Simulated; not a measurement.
**Si7Ge: other elements on the same sites**

Aim: put other elements on the sites of Si7Ge (Ge → Sn), relax each crystal within the symmetry of the start, and see how size, gap and stability follow.

Computed with an electronic-structure code (DFT r2SCAN, scalar-relativistic, plane waves, PAW, unless a step's input says otherwise).

1 further run of the same task is left out (set aside as unsound or not needed). Runs told in other sessions of the task aren't counted.

## 1. The structure to begin with

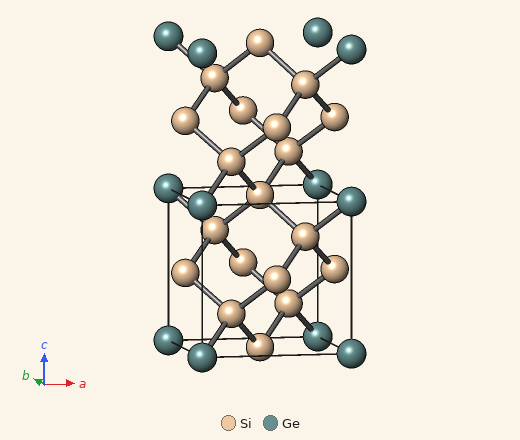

Start, viewed slightly off an axis; silicon light orange, germanium teal. 1×1×2 cells are drawn. Atoms on the faces are drawn again on the opposite ones.

Coordinates:

```cif
data_structure
_symmetry_space_group_name_H-M 'P-43m'
_symmetry_Int_Tables_number 215
_cell_length_a 5.4680
_cell_length_b 5.4680
_cell_length_c 5.4680
_cell_angle_alpha 90.000
_cell_angle_beta 90.000
_cell_angle_gamma 90.000
_cell_volume 163.49
loop_
_atom_site_label
_atom_site_type_symbol
_atom_site_symmetry_multiplicity
_atom_site_Wyckoff_symbol
_atom_site_fract_x
_atom_site_fract_y
_atom_site_fract_z
_atom_site_occupancy
Si1 Si 4 e 0.25243 0.25243 0.25243 1
Si2 Si 3 c 0.00000 0.50000 0.50000 1
Ge1 Ge 1 a 0.00000 0.00000 0.00000 1
```

It goes back to an entry of the Materials Project, which need not be the stable form.

This cell was relaxed beforehand with the same method: volume 20.44 Å³/atom, gap on the mesh 0.59 eV.

## 2. Ge → Sn: the starting cell

Si7Sn starts from the relaxed positions of Si7Ge, with all lengths scaled by 1.014, a guess from tabulated radii.

## 3. Probe: one point at the start (Si7Sn)

input.yaml reads:

```yaml
crystal:
  lattice:
    - [5.5436021195, 0.0, 0.0]
    - [0.0, 5.5436021195, 0.0]
    - [0.0, 0.0, 5.5436021195]
  atoms:
    - { symbol: Si, position: [0.2524307582, 0.2524307582, 0.2524307582] }
    - { symbol: Si, position: [0.0, 0.5, 0.5] }
    - { symbol: Si, position: [0.5, 0.5, 0.0] }
    - { symbol: Si, position: [0.5, 0.0, 0.5] }
    - { symbol: Si, position: [0.7475692418, 0.2524307582, 0.7475692418] }
    - { symbol: Si, position: [0.7475692418, 0.7475692418, 0.2524307582] }
    - { symbol: Si, position: [0.2524307582, 0.7475692418, 0.7475692418] }
    - { symbol: Sn, position: [0.0, 0.0, 0.0] }
basis:
  ecutwfc: 500
kpoints:
  mp_grid: { grid: [4, 4, 4] }
hamiltonian:
  xc: r2scan
scf:
  occupations: { method: gaussian, width: 0.1 }
output:
  forces: true
  stress: true
  eigenvalues: true
```

Command:

```sh
> dft run input.yaml --threads 2 --pin off --max-ram 5120MiB --backend cpu --events-out ev --progress --plain --runs-dir out
```

Log, shortened:

```text
[...]
SCF converged after 6 iterations
Free energy (F): -10511.114140 eV
[...]
E sigma→0 (E₀):  -10511.114140 eV
Fermi energy:    7.138497 eV
[...]
--- Forces (eV/Å), atoms counted from 1 ---
  atom   1  Si     1.02684257     1.02684257     1.02684257
  atom   2  Si    -0.00000000    -0.00000000     0.00000000
  atom   3  Si    -0.00000000    -0.00000000    -0.00000000
  atom   4  Si    -0.00000000     0.00000000    -0.00000000
  atom   5  Si    -1.02684257     1.02684257    -1.02684257
  atom   6  Si    -1.02684257    -1.02684257     1.02684257
  atom   7  Si     1.02684257    -1.02684257    -1.02684257
  atom   8  Sn    -0.00000000     0.00000000    -0.00000000
[...]
--- Stress (GPa, compression-positive) ---
        2.748352       0.000000       0.000000
        0.000000       2.748352      -0.000000
        0.000000      -0.000000       2.748352
  P = ⅓ Tr σ = 2.7484 GPa (27.484 kbar)
--- Band table (eV; the first three rows and the last of 10) ---
  k-point 0: bands = ["-15.1987", "-15.1987", "-15.1987", "-15.1045", "-15.1045", "-5.7300", "-1.4688", "-1.4688", "-1.4688", "-1.4356", "-1.4332", "-1.4332", "3.6387", "3.6387", "3.6387", "3.7537", "3.7537", "3.7537", "6.7669", "6.7669", "6.7669", "7.6290", "7.6290", "7.6290", "7.6580", [...]
[...]
```

Wall time 11 s (2 threads of Intel Xeon at 2.50GHz (Skylake/Cascade Lake), shared host); peak memory 0.76 GiB.

The probe gives pressure 2.7 GPa, largest force 1.78 eV/Å, gap on this mesh 0.75 eV. Stress or forces are large, so a loose relaxation on a coarse mesh comes first.

## 4. Rough relaxation on the coarse mesh (Si7Sn)

input.yaml, as its differences from that of step 3:

```diff
@@ -26 +26,6 @@
   eigenvalues: true
+relax:
+  adjacent_minimum: "off"
+  f_tol: 0.05
+  max_steps: 60
+  cell: { stress_tol: 0.5 }
```

Command:

```sh
> dft run input.yaml --threads 2 --pin off --max-ram 5120MiB --backend cpu --events-out ev --progress --plain --runs-dir out
```

Log:

```text
Warning: RAYON_NUM_THREADS=2 ignored (pool sized by the plan → 2); use --threads N
Engine: dft, x86_64-unknown-linux-gnu
Pseudopotentials: kind: paw
Pseudopotential: Si, paw, valence charge 4, recommended cutoff 500 eV (meta_gga), Si.paw
Pseudopotential: Sn, paw, valence charge 14, recommended cutoff 500 eV (meta_gga), Sn.paw
Functional definition: r2SCAN
  parameter k0 = 0.174
  parameter k1 = 0.065
  parameter a1 = 4.9479
  exchange = r2scan_x(k0 = k0, k1 = k1, a1 = a1)
  correlation = r2scan_c
Crystal: 8 atoms, lattice volume = 170.363 Å³
Basis set: ecut = 500 eV, 4385 PW (Γ), exchange–correlation on 180×180×180 points (64 copies of the dense FFT grid, shifted against one another)
Bands: 29, of which v1, the nominal top of the filled ones, is band 21 counted from 1 (20 counted from 0)
Symmetry: 24 space group operations
Space group: P-43m (ITA 215), of the structure as read, at distance tolerance 5.5e-5 Å
k-points: 10 of 64 (time reversal used)
Non-local potential: Si, projectors of the file, l = 0: 2, l = 1: 2, l = 2: 2
Non-local potential: Sn, projectors of the file, l = 0: 2, l = 1: 2, l = 2: 2, l = 3: 2
PAW form: soft (Blöchl's): semilocal exchange-correlation on the pseudo side does not see the compensation charge
PAW frozen core: Si, regenerated for the run's functional (the file was generated under x = pbe(κ = 0.804, μ = 0.2195149727645171), c = pbe(β = 0.06672455060314922))
PAW frozen core: Sn, regenerated for the run's functional (the file was generated under x = pbe(κ = 0.804, μ = 0.2195149727645171), c = pbe(β = 0.06672455060314922))
PAW one-centre angular grid: Si, 302 points (default); XC on 160 Gauss nodes
PAW one-centre angular grid: Sn, 590 points (default); XC on 249 of its mesh's 2787 points in the sphere
Initial density: superposition of atomic densities (neutral atoms: chi_scale 0, normalization atom), corrected by the library's trained network
Initial wavefunctions: pseudopotential atomic-orbital guess
Functional: x = r2scan, c = r2scan; τ floored in thin density (d = 2e-4 eV/Å³)
SCF iter   1: F=—  HF=-10511.057707 eV  |F-HF|=—  |Δ(HF+E_count)|=         —  Δρ=3.54e-3  dr2=2.65e-2  dr2_τ=4.75e-2  ethr=1.77e-3  ⟨swp⟩=7.6  Hψ=1583  notcnv=0
preconditioner: auto → Resta (q_TF=auto, 2.160 Å⁻¹)  ε∞=4.7  [insulator: Δε(μ)=0.725 eV  Ē_g=8.333 eV  σ=0.100 eV  W_gap=1.00  n_scr=26 (ndim 8)  ℏωp=16.1 eV  f_vac=0.000  D(μ)=0.00/eV (n_scr^D=0)  ε∞_Penn≈4.7]
SCF iter   2: F=—  HF=-10511.115136 eV  |F-HF|=—  |Δ(HF+E_count)|=   5.74e-2  Δρ=2.10e-3  dr2=6.53e-3  dr2_τ=3.68e-5  ethr=6.32e-5  ⟨swp⟩=2.0  Hψ=618  notcnv=0  defer=22
SCF iter   3: F=—  HF=-10511.114261 eV  |F-HF|=—  |Δ(HF+E_count)|=   8.75e-4  Δρ=5.28e-4  dr2=3.67e-4  dr2_τ=6.14e-6  ethr=1.55e-5  ⟨swp⟩=2.5  Hψ=471  notcnv=0  defer=22
SCF iter   4: F=—  HF=-10511.114153 eV  |F-HF|=—  |Δ(HF+E_count)|=   1.08e-4  Δρ=5.54e-5  dr2=3.04e-6  dr2_τ=3.18e-7  ethr=8.75e-7  ⟨swp⟩=2.0  Hψ=470  notcnv=0  defer=22
SCF iter   5: F=—  HF=-10511.114139 eV  |F-HF|=—  |Δ(HF+E_count)|=   1.33e-5  Δρ=1.61e-5  dr2=4.12e-7  dr2_τ=7.54e-9  ethr=7.24e-9  ⟨swp⟩=2.0  Hψ=470  notcnv=0  defer=22
SCF iter   6: F=-10511.114140 eV  HF=-10511.114140 eV  |F-HF|=1.71e-8  |Δ(HF+E_count)|=   5.07e-7  Δρ=3.24e-6  dr2=2.03e-8  dr2_τ=2.46e-10  ethr=2.38e-10  ⟨swp⟩=10.4  Hψ=1549  notcnv=0
SCF 1 converged in 6 iterations: F = -10511.114140 eV  dr2 = 2.03e-8
relax step   1: F+E_penalty+E_count = -10511.11413987 eV  Δ(F+E_penalty+E_count) = +0.000e0 eV  max|allowed force component| = 1.027e0 eV/Å  Δτ_max = 0.0000 Å  P = +2.748 GPa  Ω = 170.363 Å³  (6 SCF iters, dr2 threshold 1.00e-7 eV, accepted)
Crystal: 8 atoms, lattice volume = 175.773 Å³
Basis set: ecut = 500 eV, 4457 PW (Γ), exchange–correlation on 180×180×180 points (64 copies of the dense FFT grid, shifted against one another)
Initial density: handed on by an earlier stage of this run
Initial wavefunctions: those handed on with the density
iter 1 solved again at ethr=1.02e-4 eV; its pass at ethr=3.10e-3 eV (dr2=4.29e-2 eV) is discarded
SCF iter   1: F=—  HF=-10511.270600 eV  |F-HF|=—  |Δ(HF+E_count)|=         —  Δρ=6.03e-3  dr2=4.37e-2  dr2_τ=1.43e-2  ethr=1.02e-4  ⟨swp⟩=1.7  Hψ=1747  notcnv=0
preconditioner: auto → Resta (q_TF=auto, 2.149 Å⁻¹)  ε∞=4.8  [insulator: Δε(μ)=0.604 eV  Ē_g=8.119 eV  σ=0.100 eV  W_gap=0.55  n_scr=26 (ndim 8)  ℏωp=15.8 eV  f_vac=0.000  D(μ)=0.53/eV (n_scr^D=0)  ε∞_Penn≈4.8]
SCF iter   2: F=—  HF=-10511.369996 eV  |F-HF|=—  |Δ(HF+E_count)|=   9.94e-2  Δρ=3.78e-3  dr2=1.87e-2  dr2_τ=8.19e-5  ethr=1.02e-4  ⟨swp⟩=2.0  Hψ=497  notcnv=0
preconditioner: auto → Kerker (q_TF=auto, 2.149 Å⁻¹)  [metal: Δε(μ)=0.084 eV  Ē_g=8.129 eV  σ=0.100 eV  W_gap=0.41  n_scr=26 (ndim 8)  ℏωp=15.8 eV  f_vac=0.000  D(μ)=0.48/eV (n_scr^D=0)]
SCF iter   3: F=—  HF=-10511.376320 eV  |F-HF|=—  |Δ(HF+E_count)|=   6.32e-3  Δρ=3.97e-4  dr2=3.77e-4  dr2_τ=1.72e-5  ethr=4.44e-5  ⟨swp⟩=2.9  Hψ=444  notcnv=0
SCF iter   4: F=—  HF=-10511.376392 eV  |F-HF|=—  |Δ(HF+E_count)|=   7.11e-5  Δρ=1.75e-4  dr2=9.84e-5  dr2_τ=5.58e-7  ethr=8.98e-7  ⟨swp⟩=2.3  Hψ=452  notcnv=0
SCF iter   5: F=—  HF=-10511.376417 eV  |F-HF|=—  |Δ(HF+E_count)|=   2.54e-5  Δρ=4.14e-5  dr2=6.76e-6  dr2_τ=4.48e-8  ethr=2.34e-7  ⟨swp⟩=2.2  Hψ=444  notcnv=0
SCF iter   6: F=—  HF=-10511.376418 eV  |F-HF|=—  |Δ(HF+E_count)|=   9.77e-7  Δρ=1.99e-5  dr2=1.08e-6  dr2_τ=8.75e-9  ethr=1.90e-9  ⟨swp⟩=8.3  Hψ=1568  notcnv=0
SCF iter   7: F=-10511.376418 eV  HF=-10511.376418 eV  |F-HF|=4.62e-8  |Δ(HF+E_count)|=   4.95e-8  Δρ=6.80e-6  dr2=1.65e-7  dr2_τ=9.19e-10  ethr=1.90e-9  ⟨swp⟩=4.6  Hψ=981  notcnv=0
SCF 2 converged in 7 iterations: F = -10511.376418 eV  dr2 = 1.65e-7
relax step   2: F+E_penalty+E_count = -10511.37641793 eV  Δ(F+E_penalty+E_count) = -2.623e-1 eV  max|allowed force component| = 3.983e-1 eV/Å  Δτ_max = 0.1315 Å  P = -1.061 GPa  Ω = 175.773 Å³  energy of the carried Pulay correction = -2.555e-4 eV  (7 SCF iters, dr2 threshold 8.00e-7 eV, accepted)
Crystal: 8 atoms, lattice volume = 174.233 Å³
iter 1 solved again at ethr=8.06e-6 eV; its pass at ethr=3.10e-3 eV (dr2=3.39e-3 eV) is discarded
SCF iter   1: F=—  HF=-10511.436484 eV  |F-HF|=—  |Δ(HF+E_count)|=         —  Δρ=1.65e-3  dr2=3.42e-3  dr2_τ=1.06e-3  ethr=8.06e-6  ⟨swp⟩=1.9  Hψ=1694  notcnv=0
preconditioner: auto → Resta (q_TF=auto, 2.152 Å⁻¹)  ε∞=4.8  [insulator: Δε(μ)=0.359 eV  Ē_g=8.196 eV  σ=0.100 eV  W_gap=0.99  n_scr=26 (ndim 8)  ℏωp=15.9 eV  f_vac=0.000  D(μ)=0.02/eV (n_scr^D=0)  ε∞_Penn≈4.8]
SCF iter   2: F=—  HF=-10511.443029 eV  |F-HF|=—  |Δ(HF+E_count)|=   6.55e-3  Δρ=1.03e-3  dr2=1.41e-3  dr2_τ=5.88e-6  ethr=8.06e-6  ⟨swp⟩=2.0  Hψ=421  notcnv=0
SCF iter   3: F=—  HF=-10511.443457 eV  |F-HF|=—  |Δ(HF+E_count)|=   4.28e-4  Δρ=1.12e-4  dr2=2.84e-5  dr2_τ=1.30e-6  ethr=3.36e-6  ⟨swp⟩=2.8  Hψ=435  notcnv=0
SCF iter   4: F=—  HF=-10511.443449 eV  |F-HF|=—  |Δ(HF+E_count)|=   8.49e-6  Δρ=5.19e-5  dr2=4.24e-6  dr2_τ=2.46e-8  ethr=6.76e-8  ⟨swp⟩=2.6  Hψ=475  notcnv=0
SCF iter   5: F=-10511.443450 eV  HF=-10511.443450 eV  |F-HF|=1.81e-8  |Δ(HF+E_count)|=   1.44e-6  Δρ=9.59e-6  dr2=1.86e-7  dr2_τ=4.80e-9  ethr=1.90e-9  ⟨swp⟩=7.6  Hψ=1515  notcnv=0
SCF 3 converged in 5 iterations: F = -10511.443450 eV  dr2 = 1.86e-7
relax step   3: F+E_penalty+E_count = -10511.44344999 eV  Δ(F+E_penalty+E_count) = -6.703e-2 eV  max|allowed force component| = 6.073e-2 eV/Å  Δτ_max = 0.0370 Å  P = -0.175 GPa  Ω = 174.233 Å³  energy of the carried Pulay correction = -1.836e-4 eV  (5 SCF iters, dr2 threshold 8.00e-7 eV, accepted)
Crystal: 8 atoms, lattice volume = 173.958 Å³
iter 1 solved again at ethr=2.13e-7 eV; its pass at ethr=3.10e-3 eV (dr2=8.95e-5 eV) is discarded
SCF iter   1: F=—  HF=-10511.444697 eV  |F-HF|=—  |Δ(HF+E_count)|=         —  Δρ=2.68e-4  dr2=9.02e-5  dr2_τ=2.96e-5  ethr=2.13e-7  ⟨swp⟩=3.0  Hψ=1601  notcnv=0
preconditioner: auto → Resta (q_TF=auto, 2.153 Å⁻¹)  ε∞=4.8  [insulator: Δε(μ)=0.387 eV  Ē_g=8.202 eV  σ=0.100 eV  W_gap=0.99  n_scr=26 (ndim 8)  ℏωp=15.9 eV  f_vac=0.000  D(μ)=0.01/eV (n_scr^D=0)  ε∞_Penn≈4.8]
SCF iter   2: F=—  HF=-10511.444886 eV  |F-HF|=—  |Δ(HF+E_count)|=   1.90e-4  Δρ=1.69e-4  dr2=3.90e-5  dr2_τ=1.55e-7  ethr=2.13e-7  ⟨swp⟩=2.0  Hψ=423  notcnv=0
SCF iter   3: F=—  HF=-10511.444899 eV  |F-HF|=—  |Δ(HF+E_count)|=   1.23e-5  Δρ=1.92e-5  dr2=8.25e-7  dr2_τ=3.24e-8  ethr=9.29e-8  ⟨swp⟩=2.9  Hψ=444  notcnv=0
SCF iter   4: F=-10511.444899 eV  HF=-10511.444899 eV  |F-HF|=2.14e-8  |Δ(HF+E_count)|=   4.46e-8  Δρ=8.75e-6  dr2=1.20e-7  dr2_τ=6.80e-10  ethr=5.49e-10  ⟨swp⟩=7.1  Hψ=1415  notcnv=0
SCF 4 converged in 4 iterations: F = -10511.444899 eV  dr2 = 1.20e-7
relax step   4: F+E_penalty+E_count = -10511.44489862 eV  Δ(F+E_penalty+E_count) = -1.449e-3 eV  max|allowed force component| = 1.001e-3 eV/Å  Δτ_max = 0.0059 Å  P = -0.007 GPa  Ω = 173.958 Å³  energy of the carried Pulay correction = -1.707e-4 eV  (4 SCF iters, dr2 threshold 2.31e-7 eV, accepted)
Initial wavefunctions: pseudopotential atomic-orbital guess (no wavefunctions were taken with the density)
iter 1 solved again at ethr=1.15e-6 eV; its pass at ethr=3.10e-3 eV (dr2=4.82e-4 eV) is discarded
SCF iter   1: F=—  HF=-10511.445058 eV  |F-HF|=—  |Δ(HF+E_count)|=         —  Δρ=1.33e-5  dr2=2.17e-7  dr2_τ=2.82e-8  ethr=1.15e-6  ⟨swp⟩=3.0  Hψ=2223  notcnv=0
eigensolver tolerance schedule: the retry pair's looser diagonalisation over-reported the residual by 2218.10 of it (diagonalisation noise at 4.62 of the residual, at the tolerance the schedule requests for it); recorded, not acted on — ethr = c·dr2/N_el stays at c = 1.0e-1
preconditioner: auto → Resta (q_TF=auto, 2.153 Å⁻¹)  ε∞=4.8  [insulator: Δε(μ)=0.385 eV  Ē_g=8.202 eV  σ=0.100 eV  W_gap=0.99  n_scr=26 (ndim 8)  ℏωp=15.9 eV  f_vac=0.000  D(μ)=0.01/eV (n_scr^D=0)  ε∞_Penn≈4.8]
SCF iter   2: F=—  HF=-10511.445048 eV  |F-HF|=—  |Δ(HF+E_count)|=   9.44e-6  Δρ=6.04e-6  dr2=3.42e-8  dr2_τ=2.43e-9  ethr=5.18e-10  ⟨swp⟩=3.1  Hψ=611  notcnv=0
SCF iter   3: F=-10511.445049 eV  HF=-10511.445049 eV  |F-HF|=6.72e-9  |Δ(HF+E_count)|=   7.33e-8  Δρ=2.18e-6  dr2=6.58e-9  dr2_τ=2.78e-10  ethr=1.90e-11  ⟨swp⟩=7.9  Hψ=1447  notcnv=0
SCF 5 converged in 3 iterations: F = -10511.445049 eV  dr2 = 6.58e-9
relax step   5: F+E_penalty+E_count = -10511.44504854 eV  Δ(F+E_penalty+E_count) = -1.499e-4 eV  max|allowed force component| = 1.009e-3 eV/Å  Δτ_max = 0.0000 Å  P = -0.008 GPa  Ω = 173.958 Å³  stress off target by 8.45e-3 GPa  SCF on the basis re-selected at this cell (its energy is not comparable with the rows above)  (3 SCF iters)
basis re-selected at this cell: Δ(F+E_penalty+E_count) = -1.499e-4 eV, ΔP = -0.001 GPa vs the last step (what re-selecting the basis moved, of the pressure what is left beyond the Pulay correction that the steps carried, after the strain that the cell walked since its last selection, with what the two solves' SCF thresholds leave and, on support functions, any second-order correction that the steps lacked; it is no measure of the basis error at this ecutwfc). This SCF's stress stands 8.45e-3 GPa from its target on what of the cell is left free (relax.cell.stress_tol is 5.00e-1 GPa) and its largest allowed force component is 1.01e-3 eV/Å (relax.f_tol is 5.00e-2 eV/Å): within both
SCF converged after 3 iterations
Free energy (F): -10511.445049 eV
Harris-Foulkes:  -10511.445049 eV  (|F-HF|=6.72e-9)
Internal energy: -10511.444975 eV  (E = F + TS)
E sigma→0 (E₀):  -10511.445012 eV
Entropy (-TS):   -0.000073 eV (-0.009 meV/atom)
Fermi energy:    6.762091 eV
--- Per-component energies (eV) ---
  E_band       = -110.710885
  E_kinetic    = 469.065327
  E_local      = -1592.926067  (includes V_loc(G=0)·N_el)
  E_nonlocal   = 141.784260
  E_hartree    = 843.960424
  E_xc         = -733.766649
  E_vxc        = -451.002028  (∫ρ·V_xc dr)
  E_paw        = -7798.359968  (= ΣΔE_a)
  E_vpaw       = -385.737661  (= ΣTr[D̂ρ^β])
  E_aug_tail   = 0.000030  (compensation charges beyond the density's cutoff)
  E_vtau       = 20.185808  (kinetic-family band-sum trace: ∫τ·v_τ [+ j·A + Jᵃ·Aᵃ] dr)
  E_ewald      = -1841.402621
  E_core_change = 0.200289  (= ΣΔE_core)
  E_smearing   = -0.000073  (= −TS)
  E_closure    = -0.000000  (closes the sum)
  Σ components = -10511.445049   (vs F -10511.445049, Δ=0.00e0)
--- Forces (eV/Å), atoms counted from 1 ---
  atom   1  Si    -0.00100928    -0.00100928    -0.00100928
  atom   2  Si    -0.00000000     0.00000000     0.00000000
  atom   3  Si    -0.00000000     0.00000000     0.00000000
  atom   4  Si    -0.00000000    -0.00000000     0.00000000
  atom   5  Si     0.00100928    -0.00100928     0.00100928
  atom   6  Si     0.00100928     0.00100928    -0.00100928
  atom   7  Si    -0.00100928     0.00100928     0.00100928
  atom   8  Sn    -0.00000000     0.00000000    -0.00000000
  max |Σ_I F_I| component: 5.09e-17 eV/Å
--- Stress (GPa, compression-positive) ---
       -0.008455      -0.000000       0.000000
       -0.000000      -0.008455      -0.000000
       -0.000000      -0.000000      -0.008455
  P = ⅓ Tr σ = -0.0085 GPa (-0.085 kbar)
--- Band table (eV; the first three rows and the last of 10) ---
  k-point 0: bands = ["-15.1344", "-15.1344", "-15.1344", "-15.0700", "-15.0700", "-5.8135", "-1.7672", "-1.7672", "-1.6403", "-1.6403", "-1.6403", "-1.2562", "3.4136", "3.4136", "3.4136", "3.5760", "3.5760", "3.5760", "6.5566", "6.5566", "6.5566", "6.9420", "7.3869", "7.3869", "7.3869", "7.6756", "7.6756", "9.2367", "9.2367"]
  k-point 1: bands = ["-15.1346", "-15.1346", "-15.1345", "-15.0699", "-15.0696", "-5.5407", "-3.3983", "-1.7134", "-1.5654", "-1.5654", "-1.3452", "0.4959", "2.9514", "2.9514", "2.9686", "2.9966", "3.7588", "3.7588", "5.1264", "5.7548", "5.7548", "7.2760", "7.9382", "8.5517", "8.5615", "8.5615", "8.7983", "8.9603", "10.4410"]
  k-point 2: bands = ["-15.1348", "-15.1348", "-15.1345", "-15.0699", "-15.0692", "-4.8255", "-4.6182", "-1.6561", "-1.4836", "-1.4836", "-1.2467", "2.2673", "2.5396", "2.5396", "2.6552", "2.7729", "3.0884", "4.2572", "4.2572", "4.8723", "4.8723", "7.6130", "7.8624", "9.6074", "9.9169", "10.8373", "10.8373", "11.1011", "11.1619"]
  k-point 9: bands = ["-15.1353", "-15.1353", "-15.1353", "-15.0687", "-15.0687", "-3.5618", "-3.5618", "-3.5618", "-3.2607", "-0.8231", "-0.5724", "-0.5724", "-0.5724", "4.7140", "4.7140", "5.0193", "5.0193", "5.0193", "5.7394", "5.7394", "5.7394", "7.8813", "7.8813", "7.8813", "8.3650", "9.7342", "9.7342", "9.7342", "10.1012"]
--- Relaxed structure (4 steps of the walk, 4 accepted, 1 SCFs on fresh bases) ---
  F+E_penalty+E_count = -10511.44504854 eV   max|allowed force component| = 1.009e-3 eV/Å   (the final SCF, on the basis selected at the relaxed cell)
  cell:  # Å, volume = 173.9582 Å³
    - [5.582323509317066, 2.5679065925163148e-34, 1.0271641487019357e-33]
    - [7.7037197775489426e-34, 5.582323509317066, -3.3382770585757985e-33]
    - [-2.5678914352503367e-34, -2.888893400854256e-33, 5.582323509317066]
  atoms:
    - { symbol: Si, position: [0.26165133931141127, 0.26165133931141127, 0.26165133931141127] }
    - { symbol: Si, position: [7.823087942561674e-20, 0.5, 0.5] }
    - { symbol: Si, position: [0.5, 0.5, 2.317109455217708e-35] }
    - { symbol: Si, position: [0.5, 1.5646175885123505e-19, 0.5] }
    - { symbol: Si, position: [0.7383486606885886, 0.26165133931141127, 0.7383486606885886] }
    - { symbol: Si, position: [0.7383486606885886, 0.7383486606885886, 0.26165133931141127] }
    - { symbol: Si, position: [0.26165133931141127, 0.7383486606885886, 0.7383486606885886] }
    - { symbol: Sn, position: [7.823087942561728e-20, 1.5646175885123469e-19, 1.0101598845154913e-38] }
```

Run time: 59 s. Hardware: 2 threads of Intel Xeon at 2.50GHz (Skylake/Cascade Lake), shared host; peak memory 0.78 GiB.

Relaxation path:

```
step  E - E(step 1) (eV/cell)  largest force component (eV/Å)  pressure (GPa)  volume (Å³)
   1                   0.0000                          1.0268            2.75       170.36
   2                  -0.2623                          0.3983           -1.06       175.77
   3                  -0.3293                          0.0607           -0.17       174.23
   4                  -0.3308                          0.0010           -0.01       173.96
   5                  -0.3309                          0.0010           -0.01       173.96
```

Step 1 is the start. Step 5 repeats the geometry before it on a plane-wave basis chosen anew for that cell, so its energy need not be comparable with the rows above.

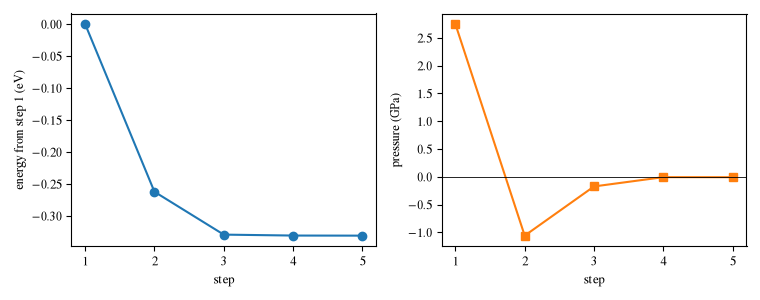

Energy and pressure along the relaxation.

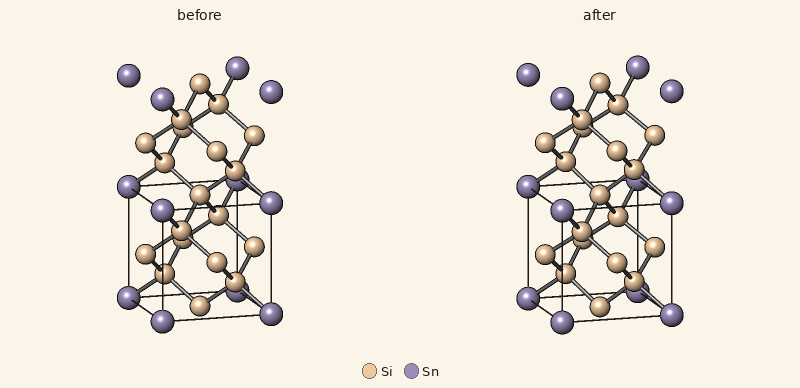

The structure before (left) and after (right) the relaxation, drawn at the same scale. The change is too small to see at this scale.

|  | before | after | change |
| --- | --- | --- | --- |
| a (Å) | 5.544 | 5.582 | +0.7 % |
| b (Å) | 5.544 | 5.582 | +0.7 % |
| c (Å) | 5.544 | 5.582 | +0.7 % |
| volume (Å³/atom) | 21.30 | 21.74 | +2.1 % |
| shortest distance (Å) | 2.393 | 2.382 | -0.4 % |
| space group (0.01 Å) | P-43m | P-43m | same |

The run keeps the 24 symmetry operations of the start, so it could not have lowered the symmetry.

(Continued in part 2 of 2.)
